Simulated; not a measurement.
# An interface of Ag on ZnSe, part 2 of 3

The task, for ZnSe: relax bulk Ag, strain Ag to the base's plane, then build the interface, and read its line-up and energy.

DFT PBE, scalar-relativistic, plane waves, PAW.

### 6 The film's bulk on the base's lattice

The (100) plane of Ag is fitted to the (100) plane of ZnSe, a strain of -2.3 % along x and -2.3 % along y; the third vector and the atoms relax.

Contents of input.yaml:

```yaml
crystal:
  lattice:
    - [4.0529671209, 0.0, 0.0]
    - [0.0, 4.0529671209, 0.0]
    - [-2.0264835605, 0.0, 2.1319252205]
  atoms:
    - { symbol: Ag, position: [0.0, 0.0, 0.0] }
    - { symbol: Ag, position: [0.5, 0.5, 0.0] }
basis:
  ecutwfc: 420
kpoints:
  mp_grid: { grid: [9, 9, 16] }
hamiltonian:
  xc: pbe
scf:
  occupations: { method: gaussian, width: 0.1 }
output:
  forces: true
  stress: true
  eigenvalues: true
relax:
  adjacent_minimum: "off"
  f_tol: 0.01
  max_steps: 50
  cell: { fix: [a, b, gamma], stress_tol: 0.1 }
```

Run with:

```sh
> dft run input.yaml --threads 4 --pin off --max-ram 8192MiB --backend cpu --events-out ev --progress --plain --runs-dir out
```

What it wrote:

```text
Warning: crystal.symmetry: narrowed to the stabiliser of the k-point mesh — unitary ops 16 → 8; excluded 8 operations that carry a point of the 9×9×16 mesh (shift [0, 0, 0]) off the mesh (the run samples exactly the mesh kpoints.mp_grid names, as under crystal.symmetry.detect: false, and its converged state has the mesh's symmetry, not the crystal's; ε∞, the Born charges and the force constants of a linear response (`dielectric:` by the response, `phonons.method: dfpt`) are averaged over those of the crystal's operations that the state keeps within a tolerance, where `mesh_tensors`, `unaveraged_element` or `gamma_mean_max_change_ev_ang2` stands beside them; a row that `dielectric.field_direction` solves alone is averaged likewise, with nothing beside; a Γ-centred mesh of equal divisions is mapped onto itself by every operation and keeps the whole group, as does a half-shifted one under kpoints.further_shifts: images)
Warning: RAYON_NUM_THREADS=4 ignored (pool sized by the plan → 4); use --threads N
Engine: dft, aarch64-unknown-linux-gnu
Pseudopotentials: kind: paw
Pseudopotential: Ag, paw, valence charge 19, recommended cutoff 420 eV (normal), Ag.paw
Functional definition: PBE
  parameter kappa = 0.804
  parameter beta = 0.06672455060314922
  exchange = pbe_x(kappa = kappa, mu = beta*pi^2/3)
  correlation = pbe_c(beta = beta)
Crystal: 2 atoms, lattice volume = 35.020 Å³
Basis set: ecut = 420 eV, 677 PW (Γ), exchange–correlation on 60×60×40 points (8 copies of the dense FFT grid, shifted against one another)
Bands: 23, of which v1, the nominal top of the filled ones, is band 19 counted from 1 (18 counted from 0)
Symmetry: 8 space group operations
k-points: 365 of 1296
Non-local potential: Ag, projectors of the file, l = 0: 3, l = 1: 2, l = 2: 2, l = 3: 1
PAW form: soft (Blöchl's): semilocal exchange-correlation on the pseudo side does not see the compensation charge
PAW one-centre angular grid: Ag, 590 points (default); XC on 64 Gauss nodes
Initial density: superposition of atomic densities (neutral atoms: chi_scale 0, normalization atom), corrected by the library's trained network
Initial wavefunctions: pseudopotential atomic-orbital guess
Functional: x = pbe(κ = 0.804, μ = 0.2195149727645171), c = pbe(β = 0.06672455060314922)
SCF iter   1: F=—  HF=-15181.096492 eV  |F-HF|=—  |Δ(HF+E_count)|=         —  Δρ=9.04e-4  dr2=9.68e-5  ethr=1.77e-3  ⟨swp⟩=4.6  Hψ=30537  notcnv=0
preconditioner: auto → Kerker (q_TF=auto, 2.766 Å⁻¹)  [metal: Δε(μ)=0.035 eV  Ē_g=11.060 eV  σ=0.100 eV  W_gap=0.19  n_scr=14 (ndim 8)  ℏωp=29.4 eV  f_vac=0.000  D(μ)=0.57/eV (n_scr^D=2)]
SCF iter   2: F=—  HF=-15181.097224 eV  |F-HF|=—  |Δ(HF+E_count)|=   7.32e-4  Δρ=4.73e-4  dr2=2.07e-5  ethr=2.55e-7  ⟨swp⟩=2.6  Hψ=19094  notcnv=0
SCF iter   3: F=—  HF=-15181.097299 eV  |F-HF|=—  |Δ(HF+E_count)|=   7.43e-5  Δρ=1.34e-4  dr2=2.98e-6  ethr=5.45e-8  ⟨swp⟩=2.0  Hψ=12275  notcnv=0
SCF iter   4: F=—  HF=-15181.097304 eV  |F-HF|=—  |Δ(HF+E_count)|=   5.55e-6  Δρ=2.90e-5  dr2=1.95e-7  ethr=7.85e-9  ⟨swp⟩=2.0  Hψ=12223  notcnv=0
iter 5 did not close the SCF: its close was put off for the readings that it lacked (scf_convergence_deferred on its scf_iter line)
SCF iter   5: F=-15181.097304 eV  HF=-15181.097304 eV  |F-HF|=6.55e-11  |Δ(HF+E_count)|=   1.24e-7  Δρ=6.04e-6  dr2=9.01e-9  ethr=5.14e-10  ⟨swp⟩=2.7  Hψ=12441  notcnv=0
SCF iter   6: F=-15181.097304 eV  HF=-15181.097304 eV  |F-HF|=9.09e-12  |Δ(HF+E_count)|=   2.83e-9  Δρ=9.90e-7  dr2=2.37e-10  ethr=2.37e-11  ⟨swp⟩=2.0  Hψ=24140  notcnv=0
SCF 1 converged in 6 iterations: F = -15181.097304 eV  dr2 = 2.37e-10
relax step   1: F+E_penalty+E_count = -15181.09730423 eV  Δ(F+E_penalty+E_count) = +0.000e0 eV  max|allowed force component| = 9.466e-30 eV/Å  Δτ_max = 0.0000 Å  P = +1.733 GPa  Ω = 35.020 Å³  fix = [a, b, gamma]  reactions: a +2.593, b +2.430 GPa  (6 SCF iters, dr2 threshold 1.00e-7 eV, accepted)
Crystal: 2 atoms, lattice volume = 35.080 Å³
Initial density: handed on by an earlier stage of this run
Initial wavefunctions: those handed on with the density
iter 1 solved again at ethr=6.06e-8 eV; its pass at ethr=3.10e-3 eV (dr2=2.30e-5 eV) is discarded
SCF iter   1: F=—  HF=-15181.097335 eV  |F-HF|=—  |Δ(HF+E_count)|=         —  Δρ=1.94e-4  dr2=1.33e-5  ethr=6.06e-8  ⟨swp⟩=2.0  Hψ=39138  notcnv=0
preconditioner: auto → Kerker (q_TF=auto, 2.765 Å⁻¹)  [metal: Δε(μ)=0.034 eV  Ē_g=11.046 eV  σ=0.100 eV  W_gap=0.19  n_scr=14 (ndim 8)  ℏωp=29.4 eV  f_vac=0.000  D(μ)=0.58/eV (n_scr^D=2)]
SCF iter   2: F=—  HF=-15181.097332 eV  |F-HF|=—  |Δ(HF+E_count)|=   3.40e-6  Δρ=8.36e-5  dr2=2.02e-6  ethr=3.51e-8  ⟨swp⟩=2.6  Hψ=13348  notcnv=0
SCF iter   3: F=—  HF=-15181.097331 eV  |F-HF|=—  |Δ(HF+E_count)|=   3.91e-7  Δρ=3.37e-5  dr2=2.82e-7  ethr=5.30e-9  ⟨swp⟩=1.4  Hψ=9057  notcnv=0
SCF iter   4: F=-15181.097331 eV  HF=-15181.097331 eV  |F-HF|=8.19e-10  |Δ(HF+E_count)|=   1.14e-8  Δρ=6.67e-6  dr2=8.64e-9  ethr=3.16e-10  ⟨swp⟩=4.1  Hψ=27617  notcnv=0
SCF 2 converged in 4 iterations: F = -15181.097331 eV  dr2 = 8.64e-9
relax step   2: F+E_penalty+E_count = -15181.09733149 eV  Δ(F+E_penalty+E_count) = -2.726e-5 eV  max|allowed force component| = 2.840e-29 eV/Å  Δτ_max = 0.0000 Å  P = +1.571 GPa  Ω = 35.080 Å³  energy of the carried Pulay correction = -2.465e-5 eV  fix = [a, b, gamma]  reactions: a +2.439, b +2.293 GPa  (4 SCF iters, dr2 threshold 1.20e-7 eV, accepted)
Initial wavefunctions: pseudopotential atomic-orbital guess (no wavefunctions were taken with the density)
iter 1 solved again at ethr=2.61e-10 eV; its pass at ethr=3.10e-3 eV (dr2=9.93e-8 eV) is discarded
SCF iter   1: F=—  HF=-15181.097355 eV  |F-HF|=—  |Δ(HF+E_count)|=         —  Δρ=9.56e-6  dr2=1.30e-8  ethr=2.61e-10  ⟨swp⟩=4.1  Hψ=60400  notcnv=0
preconditioner: auto → Kerker (q_TF=auto, 2.765 Å⁻¹)  [metal: Δε(μ)=0.034 eV  Ē_g=11.044 eV  σ=0.100 eV  W_gap=0.19  n_scr=14 (ndim 8)  ℏωp=29.4 eV  f_vac=0.000  D(μ)=0.58/eV (n_scr^D=2)]
SCF iter   2: F=—  HF=-15181.097355 eV  |F-HF|=—  |Δ(HF+E_count)|=   2.05e-7  Δρ=4.36e-6  dr2=3.22e-9  ethr=3.43e-11  ⟨swp⟩=2.3  Hψ=13629  notcnv=0
SCF iter   3: F=—  HF=-15181.097355 eV  |F-HF|=—  |Δ(HF+E_count)|=   1.98e-9  Δρ=1.73e-6  dr2=8.13e-10  ethr=8.46e-12  ⟨swp⟩=1.9  Hψ=12843  notcnv=0
SCF iter   4: F=-15181.097355 eV  HF=-15181.097355 eV  |F-HF|=7.28e-12  |Δ(HF+E_count)|=  3.93e-10  Δρ=3.34e-7  dr2=2.25e-11  ethr=1.00e-12  ⟨swp⟩=3.0  Hψ=32425  notcnv=0
SCF 3 converged in 4 iterations: F = -15181.097355 eV  dr2 = 2.25e-11
relax step   3: F+E_penalty+E_count = -15181.09735524 eV  Δ(F+E_penalty+E_count) = -2.375e-5 eV  max|allowed force component| = 6.469e-29 eV/Å  Δτ_max = 0.0000 Å  P = +1.571 GPa  Ω = 35.080 Å³  fix = [a, b, gamma]  reactions: a +2.438, b +2.293 GPa  stress off target by 1.93e-2 GPa on what of the cell is left free  SCF on the basis re-selected at this cell (its energy is not comparable with the rows above)  (4 SCF iters)
basis re-selected at this cell: Δ(F+E_penalty+E_count) = -2.375e-5 eV, ΔP = -0.000 GPa vs the last step (what re-selecting the basis moved, of the pressure what is left beyond the Pulay correction that the steps carried, after the strain that the cell walked since its last selection, with what the two solves' SCF thresholds leave and, on support functions, any second-order correction that the steps lacked; it is no measure of the basis error at this ecutwfc). This SCF's stress stands 1.93e-2 GPa from its target on what of the cell is left free (relax.cell.stress_tol is 1.00e-1 GPa) and its largest allowed force component is 6.47e-29 eV/Å (relax.f_tol is 1.00e-2 eV/Å): within both
SCF converged after 4 iterations
Free energy (F): -15181.097355 eV
Harris-Foulkes:  -15181.097355 eV  (|F-HF|=7.28e-12)
Internal energy: -15181.094457 eV  (E = F + TS)
E sigma→0 (E₀):  -15181.095906 eV
Entropy (-TS):   -0.002898 eV (-1.449 meV/atom)
Fermi energy:    16.715853 eV
--- Per-component energies (eV) ---
  E_band       = -489.285316
  E_kinetic    = 1054.328290
  E_local      = -4476.019868  (includes V_loc(G=0)·N_el)
  E_nonlocal   = 159.931685
  E_hartree    = 2032.524347
  E_xc         = -369.708967
  E_vxc        = -469.762697  (∫ρ·V_xc dr)
  E_paw        = -7803.900488  (= ΣΔE_a)
  E_vpaw       = -822.812121  (= ΣTr[D̂ρ^β])
  E_aug_tail   = 0.000646  (compensation charges beyond the density's cutoff)
  E_ewald      = -5778.250101
  E_smearing   = -0.002898  (= −TS)
  E_closure    = 0.000000  (closes the sum)
  Σ components = -15181.097355   (vs F -15181.097355, Δ=0.00e0)
--- Forces (eV/Å), atoms counted from 1 ---
  atom   1  Ag    -0.00000000     0.00000000     0.00000000
  atom   2  Ag     0.00000000    -0.00000000     0.00000000
  max |Σ_I F_I| component: 2.84e-29 eV/Å
--- Stress (GPa, compression-positive) ---
        2.438416      -0.000000      -0.006525
       -0.000000       2.292948      -0.000000
       -0.006525      -0.000000      -0.018438
  P = ⅓ Tr σ = 1.5710 GPa (15.710 kbar)
--- Band table (eV; the first three rows and the last of 365) ---
  k-point 0: bands = ["-75.1670", "-75.1455", "-38.7100", "-38.6392", "-38.6181", "-38.5682", "-38.5662", "-38.5654", "9.1552", "10.4797", "10.6273", "11.8286", "12.1564", "12.1570", "12.8520", "13.1901", "13.7422", "13.8671", "14.1188", "18.6526", "23.6849", "26.9145", "26.9953"]
  k-point 1: bands = ["-75.1664", "-75.1455", "-38.7073", "-38.6418", "-38.6181", "-38.5734", "-38.5680", "-38.5672", "9.3038", "10.5537", "10.7032", "11.7764", "12.2114", "12.2120", "12.7942", "13.2114", "13.6213", "13.6583", "14.1189", "19.0207", "23.6983", "26.4964", "26.5863"]
  k-point 2: bands = ["-75.1645", "-75.1455", "-38.6998", "-38.6495", "-38.6183", "-38.5879", "-38.5730", "-38.5723", "9.7298", "10.7526", "10.9292", "11.6302", "12.3725", "12.3731", "12.6504", "13.0530", "13.2723", "13.4345", "14.1191", "19.9516", "23.7423", "25.3993", "25.8635"]
  k-point 364: bands = ["-75.1529", "-75.1517", "-38.7071", "-38.7021", "-38.6030", "-38.5972", "-38.5845", "-38.5801", "10.6367", "10.7077", "11.8514", "11.9009", "12.2544", "12.2666", "13.2204", "13.4722", "13.5281", "13.7050", "15.3670", "16.5309", "21.1228", "22.1370", "30.6162"]
--- Relaxed structure (2 steps of the walk, 2 accepted, 1 SCFs on fresh bases) ---
  F+E_penalty+E_count = -15181.09735524 eV   max|allowed force component| = 6.469e-29 eV/Å   (the final SCF, on the basis selected at the relaxed cell)
  cell:  # Å, volume = 35.0802 Å³
    - [4.052965066087816, 1.0553136953060045e-26, -0.004081196911717139]
    - [1.0539543002184397e-26, 4.0529671209, 1.1587940157101786e-18]
    - [-2.0286293076337807, 6.095440926116642e-19, 2.137626009051679]
  atoms:
    - { symbol: Ag, position: [0.0, 0.0, 0.0] }
    - { symbol: Ag, position: [0.49999999999999994, 0.49999999999999994, -1.0842021724855044e-19] }
```

Wall time 10 s (4 threads of Arm Neoverse V1, shared host); peak memory 0.53 GiB.

Relaxation path:

| step | energy from step 1 (eV/cell) | largest force component (eV/Å) | pressure (GPa) | volume (Å³) |
| --- | --- | --- | --- | --- |
| 1 | 0.0000 | 0.0000 | 1.73 | 35.02 |
| 2 | 0.0000 | 0.0000 | 1.57 | 35.08 |
| 3 | -0.0001 | 0.0000 | 1.57 | 35.08 |

Step 1 is the start. Step 3 repeats the geometry before it on a plane-wave basis chosen anew for that cell, so its energy need not be comparable with the rows above.

|  | before | after | change |
| --- | --- | --- | --- |
| a (Å) | 4.053 | 4.053 | 0.0 % |
| b (Å) | 4.053 | 4.053 | 0.0 % |
| c (Å) | 2.941 | 2.947 | +0.2 % |
| β (°) | 133.55 | 133.56 | 0.0 % |
| volume (Å³/atom) | 17.51 | 17.54 | +0.2 % |
| shortest distance (Å) | 2.866 | 2.866 | 0.0 % |
| space group (0.01 Å) | I4/mmm | I4/mmm | same |

### 7 Changing settings: occupations.method methfessel_paxton, occupations.width 0.05, scf.algorithm density_mixing

Contents of input.yaml:

```yaml
crystal:
  lattice:
    - [4.0529650661, 0.0, -0.0040811969]
    - [0.0, 4.0529671209, 0.0]
    - [-2.0286293076, 0.0, 2.1376260091]
  atoms:
    - { symbol: Ag, position: [0.0, 0.0, 0.0] }
    - { symbol: Ag, position: [0.5, 0.5, 0.0] }
basis:
  ecutwfc: 420
kpoints:
  mp_grid: { grid: [9, 9, 16] }
hamiltonian:
  xc: pbe
scf:
  occupations: { method: methfessel_paxton, width: 0.05 }
  algorithm: density_mixing
output:
  forces: true
  eigenvalues: true
  stress: true
```

Run with:

```sh
> dft run input.yaml --threads 4 --pin off --max-ram 8192MiB --backend cpu --events-out ev --progress --plain --runs-dir out
```

What it wrote, shortened:

```text
Warning: RAYON_NUM_THREADS=4 ignored (pool sized by the plan → 4); use --threads N
[...]
[... 3 set-up lines as earlier in the session ...]
[...]
Crystal: 2 atoms, lattice volume = 35.080 Å³
Basis set: ecut = 420 eV, 677 PW (Γ), exchange–correlation on 60×60×40 points (8 copies of the dense FFT grid, shifted against one another)
[...]
Entropy (-TS):   0.000197 eV (0.098 meV/atom)
Fermi energy:    16.713765 eV
[...]
--- Forces (eV/Å), atoms counted from 1 ---
  atom   1  Ag     0.00000000    -0.00000000    -0.00000000
  atom   2  Ag    -0.00000000     0.00000000     0.00000000
[...]
--- Stress (GPa, compression-positive) ---
        2.302260      -0.000000      -0.016541
       -0.000000       2.286221      -0.000000
       -0.016541      -0.000000      -0.048430
  P = ⅓ Tr σ = 1.5134 GPa (15.134 kbar)
--- Band table (eV; the first three rows and the last of 365) ---
[... band rows left out ...]
[...]
```

It took 2.9 s on 4 threads of Arm Neoverse V1, shared host; peak memory 0.49 GiB.

```tsv
run	ending	energy change	pressure (GPa)	gap (eV)	force (eV/Å)	cycles	time
step 6	converged	0	1.6	0.00	0.00	-	10 s
variant	converged	-0.1 meV/atom (σ→0)	1.5	0.00	0.00	4	2.9 s
```

Changing the smearing and solver hardly moves the energy: -0.1 meV/atom.

The pressure that remains comes from the held plane.

### 8 Single point of the strained film

Contents of input.yaml:

```yaml
crystal:
  lattice:
    - [4.0529650661, 0.0, -0.0040811969]
    - [0.0, 4.0529671209, 0.0]
    - [-2.0286293076, 0.0, 2.1376260091]
  atoms:
    - { symbol: Ag, position: [0.0, 0.0, 0.0] }
    - { symbol: Ag, position: [0.5, 0.5, 0.0] }
basis:
  ecutwfc: 420
kpoints:
  mp_grid: { grid: [9, 9, 16] }
hamiltonian:
  xc: pbe
scf:
  occupations: { method: gaussian, width: 0.1 }
output:
  forces: true
  stress: true
  eigenvalues: true
```

Run with:

```sh
> dft run input.yaml --threads 4 --pin off --max-ram 8192MiB --backend cpu --events-out ev --progress --plain --runs-dir out
```

What it wrote, shortened:

```text
[...]
SCF converged after 6 iterations
Free energy (F): -15181.097355 eV
[...]
E sigma→0 (E₀):  -15181.095906 eV
Entropy (-TS):   -0.002898 eV (-1.449 meV/atom)
Fermi energy:    16.715852 eV
[...]
--- Forces (eV/Å), atoms counted from 1 ---
  atom   1  Ag     0.00000000     0.00000000     0.00000000
  atom   2  Ag    -0.00000000     0.00000000    -0.00000000
[...]
--- Stress (GPa, compression-positive) ---
        2.438388      -0.000000      -0.006538
       -0.000000       2.292927      -0.000000
       -0.006538      -0.000000      -0.018412
  P = ⅓ Tr σ = 1.5710 GPa (15.710 kbar)
--- Band table (eV; the first three rows and the last of 365) ---
  k-point 0: bands = ["-75.1670", "-75.1456", "-38.7100", "-38.6392", "-38.6181", "-38.5683", "-38.5662", "-38.5654", "9.1552", "10.4797", "10.6273", "11.8286", "12.1564", "12.1570", "12.8520", "13.1901", "13.7422", "13.8670", "14.1188", "18.6526", "23.6849", "26.9145", "26.9953"]
[...]
```

Run time: 3.2 s. Hardware: 4 threads of Arm Neoverse V1, shared host; peak memory 0.49 GiB.

### 9 Building the stack

6 atoms of Ag (100) lie on 10 atoms of ZnSe (100), repeated as a superlattice. The planes that meet are Zn and Ag at one interface, Se and Ag at the other. The film is shifted by (0, 0) of the plane's vectors.

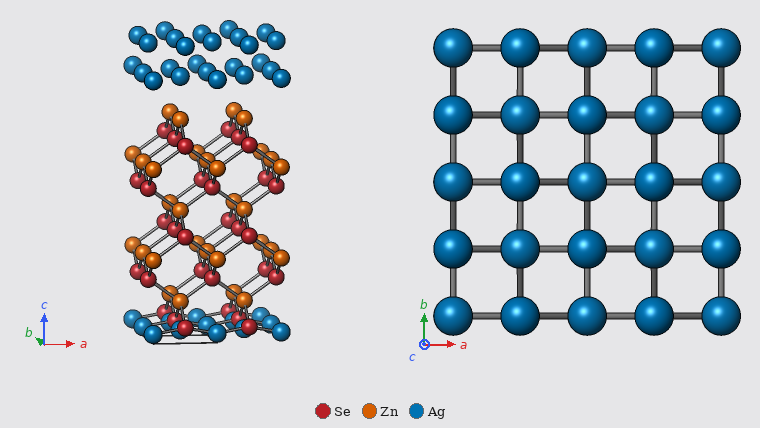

The stack as built, seen from the side (left, normal up) and from above (right); selenium red, zinc orange, silver blue. 2×2 surface cells are drawn, with atoms on the cell's edges repeated; the outline under the slab is one cell, and the vacuum is left out.

(Continued in part 3 of 3.)
